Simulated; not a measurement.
## Single-point calculation of Al$_{3}$N

Al$_{3}$N (slab, 4 atoms in the cell), computed with DFT, r2SCAN, plane waves, PAW, no spin polarisation.

The structure derives from an entry of the Crystallography Open Database. Figures and captions count atoms from 1; the log counts them from 0 in places.

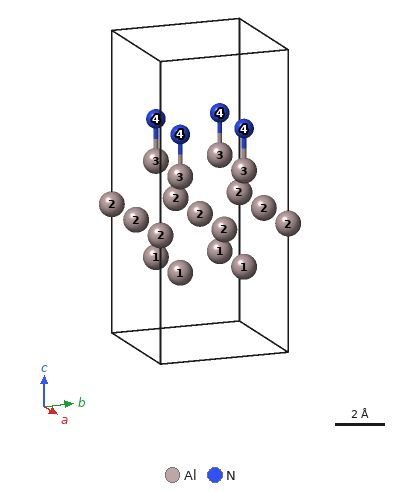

Fig. 1: The structure (ball-and-stick view of the 2 × 2 repeat of the cell, with the vacuum cut short, seen slightly off an axis; atoms are numbered from 1 in the order of the input).

Key numbers

- outcome: converged
- electrons treated: 14
- free energy: −2001.3609 eV
- Fermi energy: −1.401 eV
- gap on the k-point mesh: none (metallic)
- largest force (length of the vector): 0.224 eV/Å
- hardware: 1 thread of AMD EPYC (Zen 5), 64 GiB of memory available, shared host
- wall time: 3.1 s
- peak memory: 0.9 GiB

Notes

Settings chosen away from the usual ones: basis.xc_grid set to 3; basis.ecutrho_ratio set to 9.

Input file
```yaml
crystal:
  lattice:
    - [2.8227735241, 0.0, 0.0]
    - [0.0, 2.8227735241, 0.0]
    - [0.0, 0.0, 19.6006973085]
  atoms:
    - { symbol: Al, position: [0.5, 0.5, 0.2040743723] }
    - { symbol: Al, position: [0.0, 0.0, 0.3086652017] }
    - { symbol: Al, position: [0.5, 0.5, 0.4132861796] }
    - { symbol: "N", position: [0.5, 0.5, 0.5046933334] }
basis:
  ecutwfc: 500
  xc_grid: 3
  ecutrho_ratio: 9
kpoints:
  mp_grid: { grid: [9, 9, 1] }
hamiltonian:
  xc: r2scan
scf:
  occupations: { method: gaussian, width: 0.1 }
output:
  forces: true
  eigenvalues: true
efield:
  axis: 3
  dipole_correction: true
  ramp_width: 0.04
```

Launch command:
```bash
dft run input.yaml --threads 1 --pin off --max-ram 3072MiB --backend cpu --events-out ev --progress --plain --runs-dir out
```

What the program printed
```
Engine: dft, x86_64-unknown-linux-gnu
Pseudopotentials: kind: paw
Pseudopotential: Al, paw, valence charge 3, recommended cutoff 500 eV (meta_gga), Al.paw
Pseudopotential: N, paw, valence charge 5, recommended cutoff 500 eV (meta_gga), N.paw
Functional definition: r2SCAN
  parameter k0 = 0.174
  parameter k1 = 0.065
  parameter a1 = 4.9479
  exchange = r2scan_x(k0 = k0, k1 = k1, a1 = a1)
  correlation = r2scan_c
Crystal: 4 atoms, lattice volume = 156.179 Å³
Basis set: ecut = 500 eV, 3991 PW (Γ), exchange–correlation on 96×96×648 points (27 copies of the dense FFT grid, shifted against one another)
Bands: 11, of which v1, the nominal top of the filled ones, is band 7 counted from 1 (6 counted from 0)
Symmetry: 8 space group operations
Space group: P4mm (ITA 99), of the structure as read, at distance tolerance 5.4e-5 Å
k-points: 15 of 81
Non-local potential: Al, projectors of the file, l = 0: 2, l = 1: 2, l = 2: 1
Non-local potential: N, projectors of the file, l = 0: 2, l = 1: 2, l = 2: 1
PAW form: soft (Blöchl's): semilocal exchange-correlation on the pseudo side does not see the compensation charge
PAW frozen core: Al, regenerated for the run's functional (the file was generated under x = pbe(κ = 0.804, μ = 0.2195149727645171), c = pbe(β = 0.06672455060314922))
PAW frozen core: N, regenerated for the run's functional (the file was generated under x = pbe(κ = 0.804, μ = 0.2195149727645171), c = pbe(β = 0.06672455060314922))
PAW one-centre angular grid: Al, 302 points (default); XC on 160 Gauss nodes
PAW one-centre angular grid: N, 302 points (default); XC on 160 Gauss nodes
Initial density: superposition of atomic densities (neutral atoms: chi_scale 0, normalization atom), corrected by the library's trained network
Initial wavefunctions: pseudopotential atomic-orbital guess
Functional: x = r2scan, c = r2scan; τ floored in thin density (d = 2e-4 eV/Å³)
SCF iter   1: F=—  HF=-2001.351073 eV  |F-HF|=—  |Δ(HF+E_count)|=         —  Δρ=4.62e-3  dr2=1.50e-1  dr2_τ=2.79e-2  ethr=1.77e-3  p=-0.202 e·Å  D=-2.34e-1 V/Å  ΔV_dip=4.58 eV  dr2_dipole=3.60e-2  V_vac-E_F(+/−)=8.39/3.81 eV  ⟨swp⟩=7.7  Hψ=1430  notcnv=0
efield: sawtooth ramp at fractional position 0.8344 (placed from the atoms, in the widest stretch of the axis that holds none; the zero of the levels goes with the place), width 0.0400; the density the first Hamiltonian is built on has a dipole p = -0.202 e·Å; the dipole correction subtracts the counter field D = -2.34e-1 V/Å, which shifts the + side's vacuum level by +4.58 eV against the − side's; the planar-averaged density in the ramp window peaks in size at 1.0e-4 e/Å³
preconditioner: auto → LDOS  [insulator: Δε(μ)=0.133 eV  Ē_g=7.081 eV  σ=0.100 eV  W_gap=0.64  n_scr=10 (ndim 8)  ℏωp=11.1 eV  f_vac=0.504  D(μ)=2.34/eV (n_scr^D=10)  ε∞_Penn≈3.5  β→1.0]
SCF iter   2: F=—  HF=-2001.361543 eV  |F-HF|=—  |Δ(HF+E_count)|=   1.05e-2  Δρ=2.06e-3  dr2=3.70e-2  dr2_τ=1.72e-4  ethr=1.07e-3  p=-0.205 e·Å  D=-2.37e-1 V/Å  ΔV_dip=4.65 eV  dr2_dipole=1.07e-2  V_vac-E_F(+/−)=8.80/4.16 eV  ⟨swp⟩=2.8  Hψ=393  notcnv=0  defer=5
SCF iter   3: F=—  HF=-2001.360892 eV  |F-HF|=—  |Δ(HF+E_count)|=   6.50e-4  Δρ=7.32e-4  dr2=4.40e-3  dr2_τ=2.18e-4  ethr=2.64e-4  p=-0.205 e·Å  D=-2.38e-1 V/Å  ΔV_dip=4.66 eV  dr2_dipole=1.17e-3  V_vac-E_F(+/−)=8.87/4.21 eV  ⟨swp⟩=1.9  Hψ=208  notcnv=0  defer=5
SCF iter   4: F=—  HF=-2001.360854 eV  |F-HF|=—  |Δ(HF+E_count)|=   3.85e-5  Δρ=1.86e-4  dr2=1.85e-4  dr2_τ=4.17e-6  ethr=3.14e-5  p=-0.206 e·Å  D=-2.39e-1 V/Å  ΔV_dip=4.68 eV  dr2_dipole=2.45e-6  V_vac-E_F(+/−)=8.91/4.23 eV  ⟨swp⟩=2.3  Hψ=251  notcnv=0  defer=5
SCF iter   5: F=—  HF=-2001.360843 eV  |F-HF|=—  |Δ(HF+E_count)|=   1.11e-5  Δρ=6.45e-5  dr2=1.33e-5  dr2_τ=2.76e-7  ethr=1.32e-6  p=-0.206 e·Å  D=-2.39e-1 V/Å  ΔV_dip=4.68 eV  dr2_dipole=3.12e-6  V_vac-E_F(+/−)=8.92/4.24 eV  ⟨swp⟩=2.5  Hψ=275  notcnv=0  defer=5
SCF iter   6: F=—  HF=-2001.360866 eV  |F-HF|=—  |Δ(HF+E_count)|=   2.34e-5  Δρ=1.27e-5  dr2=8.91e-7  dr2_τ=1.11e-8  ethr=9.47e-8  p=-0.206 e·Å  D=-2.39e-1 V/Å  ΔV_dip=4.68 eV  dr2_dipole=1.71e-7  V_vac-E_F(+/−)=8.92/4.24 eV  ⟨swp⟩=2.6  Hψ=267  notcnv=0  defer=5
SCF iter   7: F=-2001.360866 eV  HF=-2001.360866 eV  |F-HF|=3.77e-8  |Δ(HF+E_count)|=   2.62e-7  Δρ=4.43e-6  dr2=7.52e-8  dr2_τ=1.76e-9  ethr=7.14e-10  p=-0.206 e·Å  D=-2.39e-1 V/Å  ΔV_dip=4.68 eV  dr2_dipole=1.32e-8  V_vac-E_F(+/−)=8.92/4.24 eV  ⟨swp⟩=11.7  Hψ=1166  notcnv=0
SCF 1 converged in 7 iterations: F = -2001.360866 eV  dr2 = 7.52e-8
  greatest PAW one-centre occupation: 0.854 electrons in one spin orbital (limit 2), on the N atom at site 3 (counted from 0), in its partial waves of l = 0
```

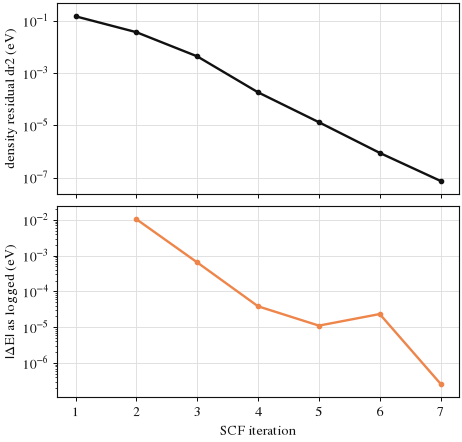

Fig. 2: Convergence of the self-consistent field: density residual dr2 and size of the energy change against the SCF iteration. The residual falls at every step.

```
SCF converged after 7 iterations
Free energy (F): -2001.360866 eV
Harris-Foulkes:  -2001.360866 eV  (|F-HF|=3.77e-8)
Internal energy: -2001.350073 eV  (E = F + TS)
E sigma→0 (E₀):  -2001.355470 eV
Entropy (-TS):   -0.010793 eV (-2.698 meV/atom)
Fermi energy:    -1.400972 eV
Dipole field:    D = -0.239011 V/Å  (p = -0.206290 e·Å, saw-weighted, corrected)
Work function:   Φ+ = 8.9235 eV   Φ− = 4.2387 eV
Levels:          The Fermi level and band energies are counted from a zero that moves with the ramp; work functions are not
--- Per-component energies (eV) ---
  E_band       = -89.473623
  E_kinetic    = 185.899487
  E_local      = -2760.008155  (includes V_loc(G=0)·N_el)
  E_nonlocal   = 76.512599
  E_hartree    = 1297.819281
  E_xc         = -163.881035
  E_vxc        = -170.581288  (∫ρ·V_xc dr)
  E_paw        = -1546.556526  (= ΣΔE_a)
  E_vpaw       = -27.677089  (= ΣTr[D̂ρ^β])
  E_aug_tail   = -0.000000  (compensation charges beyond the density's cutoff)
  E_vtau       = 9.098870  (kinetic-family band-sum trace: ∫τ·v_τ [+ j·A + Jᵃ·Aᵃ] dr)
  E_efield     = 0.024653  (sawtooth field / dipole correction)
  E_vefield    = 1.642925  (∫n·V_field dr)
  E_ewald      = 909.049511
  E_core_change = -0.209889  (= ΣΔE_core)
  E_smearing   = -0.010793  (= −TS)
  E_closure    = 0.000000  (closes the sum)
  Σ components = -2001.360866   (vs F -2001.360866, Δ=0.00e0)
--- Forces (eV/Å), atoms counted from 1 ---
  atom   1  Al    -0.00000000     0.00000000    -0.11803193
  atom   2  Al     0.00000000     0.00000000     0.22372761
  atom   3  Al    -0.00000000    -0.00000000    -0.09731423
  atom   4  N     -0.00000000     0.00000000    -0.00843094
  max |Σ_I F_I| component: 4.95e-5 eV/Å
--- Band table (eV; the first three rows and the last of 15) ---
  k-point 0: bands = ["-15.7393", "-12.5708", "-9.9264", "-6.1221", "-3.6184", "-0.6167", "-0.2615", "-0.2615", "2.5193", "4.1160", "4.8865"]
  k-point 1: bands = ["-15.6409", "-12.3331", "-9.6968", "-5.9090", "-3.4780", "-1.0395", "-0.2184", "-0.2179", "2.0963", "2.7564", "4.2561"]
  k-point 2: bands = ["-15.3777", "-11.6214", "-9.0117", "-5.2942", "-3.1079", "-2.2364", "-1.1091", "-0.1069", "0.3466", "1.3906", "3.4620"]
  k-point 14: bands = ["-14.0543", "-5.2058", "-3.9349", "-3.5069", "-3.0337", "-2.6277", "-1.9877", "-1.9045", "-0.9787", "-0.6022", "0.4445"]
```

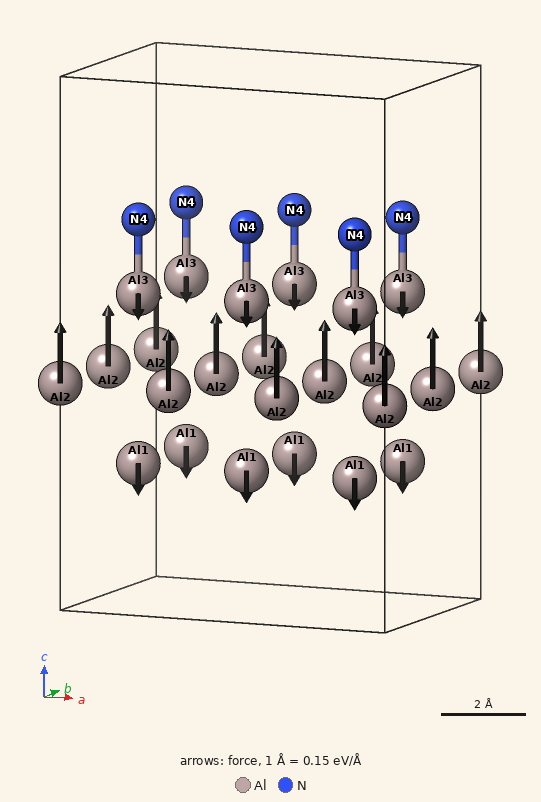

Fig. 3: Forces on the atoms as black arrows (ball-and-stick view of the 3 × 2 repeat of the cell, with the vacuum cut short, seen slightly off an axis; atoms are numbered from 1 in the order of the input); the smallest are left out. The largest act on Al2 (0.22 eV/Å); Al1 (0.12 eV/Å); Al3 (0.10 eV/Å). The geometry is not a stationary point of this energy.
